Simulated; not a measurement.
# Li7Si: properties of a relaxed candidate, part 2 of 2

This session takes a relaxed cell of Li7Si and sets out to see whether it has a gap, which orbitals make up the states near it and how charge is shared, tighten the relaxation, compute its phonons and get its elastic tensor.

DFT PBE, scalar-relativistic, plane waves, PAW.

**5. Linear response at Γ**

File input.yaml:

```yaml
crystal:
  lattice:
    - [-3.2139952003, 3.2139952003, 3.2139952003]
    - [3.2139952003, -3.2139952003, 3.2139952003]
    - [3.2139952003, 3.2139952003, -3.2139952003]
  atoms:
    - { symbol: Li, position: [0.0, 0.5, 0.5] }
    - { symbol: Li, position: [0.5, 0.5, 0.0] }
    - { symbol: Li, position: [0.5, 0.0, 0.5] }
    - { symbol: Li, position: [0.0, 0.0, 0.5] }
    - { symbol: Li, position: [0.0, 0.5, 0.0] }
    - { symbol: Li, position: [0.5, 0.0, 0.0] }
    - { symbol: Li, position: [0.5, 0.5, 0.5] }
    - { symbol: Si, position: [0.0, 0.0, 0.0] }
basis:
  ecutwfc: 420
kpoints:
  mp_grid: { grid: [8, 8, 8] }
hamiltonian:
  xc: pbe
scf:
  occupations: { method: fermi_dirac, width: 0.15 }
output:
  eigenvalues: true
phonons:
  method: dfpt
  eigenvectors: true
```

Launch:

```bash
$ dft run input.yaml --threads 1 --pin off --max-ram 2048MiB --backend cpu --events-out ev --progress --plain --runs-dir out
```

The log of the run:

```text
Warning: RAYON_NUM_THREADS=1 ignored (pool sized by the plan → 1); use --threads N
band count auto-derived: 22 (N_el = 25.0; filled up to band 13; 21 by the electrons, moments and atoms)
Engine: dft, x86_64-unknown-linux-gnu
Pseudopotentials: kind: paw
Pseudopotential: Li, paw, valence charge 3, recommended cutoff 420 eV (normal), Li.paw
Pseudopotential: Si, paw, valence charge 4, recommended cutoff 420 eV (normal), Si.paw
Functional definition: PBE
  parameter kappa = 0.804
  parameter beta = 0.06672455060314922
  exchange = pbe_x(kappa = kappa, mu = beta*pi^2/3)
  correlation = pbe_c(beta = beta)
Crystal: 8 atoms, lattice volume = 132.799 Å³
Basis set: ecut = 420 eV, 2587 PW (Γ), exchange–correlation on 80×80×80 points (8 copies of the dense FFT grid, shifted against one another)
Bands: 22, of which v1, the nominal top of the filled ones, is band 13 counted from 1 (12 counted from 0)
Symmetry: 48 space group operations
k-points: 260 of 512 (irreducible under 1 space group operation, time reversal used)
Non-local potential: Li, projectors of the file, l = 0: 3, l = 1: 2, l = 2: 1
Non-local potential: Si, projectors of the file, l = 0: 2, l = 1: 2, l = 2: 2
PAW form: soft (Blöchl's): semilocal exchange-correlation on the pseudo side does not see the compensation charge
PAW one-centre angular grid: Li, 110 points (default); XC on 64 Gauss nodes
PAW one-centre angular grid: Si, 110 points (default); XC on 64 Gauss nodes
Initial density: superposition of atomic densities (neutral atoms: chi_scale 0, normalization atom), corrected by the library's trained network
Initial wavefunctions: pseudopotential atomic-orbital guess
Functional: x = pbe(κ = 0.804, μ = 0.2195149727645171), c = pbe(β = 0.06672455060314922)
SCF iter   1: F=—  HF=-2069.125495 eV  |F-HF|=—  |Δ(HF+E_count)|=         —  Δρ=5.02e-3  dr2=1.52e-1  ethr=1.77e-3  ⟨swp⟩=6.8  Hψ=30602  notcnv=0  defer=2
preconditioner: auto → Kerker (q_TF=auto, 2.065 Å⁻¹)  [metal: Δε(μ)=0.030 eV  Ē_g=6.005 eV  σ=0.150 eV  W_gap=0.05  n_scr=18 (ndim 8)  ℏωp=10.7 eV  f_vac=0.000  D(μ)=3.90/eV (n_scr^D=18)]
SCF iter   2: F=—  HF=-2069.096466 eV  |F-HF|=—  |Δ(HF+E_count)|=   2.90e-2  Δρ=2.51e-3  dr2=3.79e-2  ethr=6.07e-4  ⟨swp⟩=1.0  Hψ=7802  notcnv=0  defer=2
SCF iter   3: F=—  HF=-2069.087682 eV  |F-HF|=—  |Δ(HF+E_count)|=   8.78e-3  Δρ=6.33e-4  dr2=9.69e-4  ethr=1.51e-4  ⟨swp⟩=1.9  Hψ=6061  notcnv=0  defer=2
SCF iter   4: F=—  HF=-2069.087493 eV  |F-HF|=—  |Δ(HF+E_count)|=   1.88e-4  Δρ=8.47e-5  dr2=2.00e-5  ethr=3.88e-6  ⟨swp⟩=2.1  Hψ=6887  notcnv=0  defer=2
SCF iter   5: F=—  HF=-2069.087486 eV  |F-HF|=—  |Δ(HF+E_count)|=   7.75e-6  Δρ=3.11e-5  dr2=2.98e-6  ethr=8.00e-8  ⟨swp⟩=2.0  Hψ=6732  notcnv=0  defer=2
SCF iter   6: F=—  HF=-2069.087485 eV  |F-HF|=—  |Δ(HF+E_count)|=   1.07e-6  Δρ=6.85e-6  dr2=1.02e-7  ethr=1.19e-8  ⟨swp⟩=2.0  Hψ=6814  notcnv=0  defer=2
SCF iter   7: F=—  HF=-2069.087485 eV  |F-HF|=—  |Δ(HF+E_count)|=   1.56e-7  Δρ=9.49e-7  dr2=2.00e-9  ethr=4.06e-10  ⟨swp⟩=2.2  Hψ=7341  notcnv=0  defer=2
SCF iter   8: F=—  HF=-2069.087485 eV  |F-HF|=—  |Δ(HF+E_count)|=  4.76e-10  Δρ=3.11e-7  dr2=1.78e-10  ethr=8.01e-12  ⟨swp⟩=2.9  Hψ=8183  notcnv=0  defer=2
SCF iter   9: F=—  HF=-2069.087485 eV  |F-HF|=—  |Δ(HF+E_count)|=  2.14e-11  Δρ=6.71e-8  dr2=1.09e-11  ethr=1.00e-12  ⟨swp⟩=2.1  Hψ=6492  notcnv=0  defer=2
SCF iter  10: F=-2069.087485 eV  HF=-2069.087485 eV  |F-HF|=9.09e-13  |Δ(HF+E_count)|=  1.82e-12  Δρ=8.14e-9  dr2=1.04e-13  ethr=1.00e-12  ⟨swp⟩=5.9  Hψ=18089  notcnv=0
SCF 1 converged in 10 iterations: F = -2069.087485 eV  dr2 = 1.04e-13
DFPT response loops at Γ: preconditioner auto → Kerker (q_TF=auto, 2.065 Å⁻¹) (partly filled bands, converged f_vac=0.000); β = 1.00, the filter's whole step (`scf.mixing.beta` (0.50) is not read by the response loops under this deck's `scf.mixing.preconditioner`; to damp them name `kerker` or `kerker_dos`, under which they read `scf.mixing.beta`, and type it under 1.00, their step now; both keys bind the ground state too); Broyden in place of MSR1
```

It took 4.2 min on 1 thread of Intel Xeon Platinum 8259CL at 2.50GHz (Skylake/Cascade Lake), shared host.

Time ran out before the run ended; nothing from it is used below.

**6. Elastic constants, atoms relaxed**

Changes to input.yaml since step 5:

```diff
@@ -23,5 +23,8 @@
 output:
+  forces: true
+  stress: true
   eigenvalues: true
-phonons:
-  method: dfpt
-  eigenvectors: true
+elastic:
+  mode: relaxed_ion
+  amplitude: 0.005
+  stencil: two_point
```

Launch:

```bash
$ dft run input.yaml --threads 1 --pin off --max-ram 2048MiB --backend cpu --events-out ev --progress --plain --runs-dir out
```

The log of the run, cut to the lines that bear on the results:

```text
Warning: RAYON_NUM_THREADS=1 ignored (pool sized by the plan → 1); use --threads N
band count auto-derived: 23 (N_el = 25.0; filled up to band 13; 21 by the electrons, moments and atoms)
[...]
[... 4 set-up lines as earlier in the session ...]
[...]
Crystal: 8 atoms, lattice volume = 132.799 Å³
Basis set: ecut = 420 eV, 2587 PW (Γ), exchange–correlation on 80×80×80 points (8 copies of the dense FFT grid, shifted against one another)
Bands: 23, of which v1, the nominal top of the filled ones, is band 13 counted from 1 (12 counted from 0)
[... 2 set-up lines as earlier in the session ...]
k-points: 29 of 512
[...]
  moduli (Voigt/Reuss/Hill, GPa): K = 21.34/21.34/21.34   G = 12.09/5.65/8.87   E = 23.37   ν = 0.318
  mechanically stable: yes (min eigenvalue of sym C = 5.54 GPa)
  strain η (Voigt 11):  stress-route row diagonal C_11 = 25.04 GPa, energy-path curvature d²(F+E_count+ΔE)/dδ²/Ω₀ = 25.03 GPa
         δ    σ_11 (GPa)             F (eV)   n_scf  n_hpsi   n_pw
    -5.000e-3      -0.1312       -2069.0872068       8   20657   2603   relax 0 steps, max|allowed force component| 8.00e-31 eV/Å
     5.000e-3       0.1191       -2069.0872437       7   20367   2623   relax 0 steps, max|allowed force component| 1.10e-30 eV/Å
  strain η (Voigt 23):  stress-route row diagonal C_44 = 18.30 GPa, energy-path curvature d²(F+E_count+ΔE)/dδ²/Ω₀ = 18.30 GPa
         δ    σ_23 (GPa)             F (eV)   n_scf  n_hpsi   n_pw
    -5.000e-3      -0.0915       -2069.0872942       8   34251   2616   relax 0 steps, max|allowed force component| 2.66e-29 eV/Å
     5.000e-3       0.0915       -2069.0872942       6   29903   2616   relax 0 steps, max|allowed force component| 1.20e-29 eV/Å
```

Run time: 65 s. Hardware: 1 thread of Intel Xeon Platinum 8259CL at 2.50GHz (Skylake/Cascade Lake), shared host; peak memory 0.61 GiB.

What follows for a polycrystal (Hill averages; density 0.959 g/cm³):

| quantity | value |
| --- | --- |
| bulk modulus B | 21.3 GPa |
| shear modulus G | 8.9 GPa |
| B/G | 2.41 |
| universal anisotropy index | 5.71 |
| sound speeds v_l, v_t | 5882, 3041 m/s |
| Debye temperature Θ | 397 K |

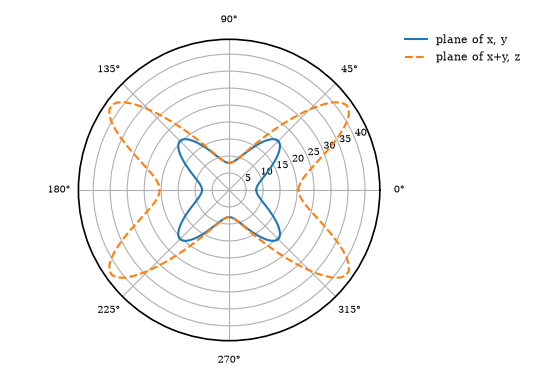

Young's modulus (GPa, as the radius) by direction in planes through the Cartesian axes; the angle runs from the first direction named to the second, and planes that repeat another are left out.

**7. Results**

The summary covers parts 1 to 2.

| quantity | value |
| --- | --- |
| gap | none (metal) |
| states at the Fermi level | 5.49 per eV per cell |
| C11, C12, C44 (relaxed-ion) | 25, 19, 18 GPa |
| B, G, E (Hill) (relaxed-ion) | 21, 9, 23 GPa |
| Poisson ratio (relaxed-ion) | 0.32 |
| Debye temperature | 397 K |

**Reading.** There is no gap at this level. The tensor is positive definite (least eigenvalue 6 GPa), so the crystal resists every homogeneous strain. By Pugh's rule of thumb B/G = 2.41 (over 1.75) points to a ductile solid; Young's modulus ranges from about 8 to 43 GPa with direction. For a metal these values are sensitive to the k mesh.
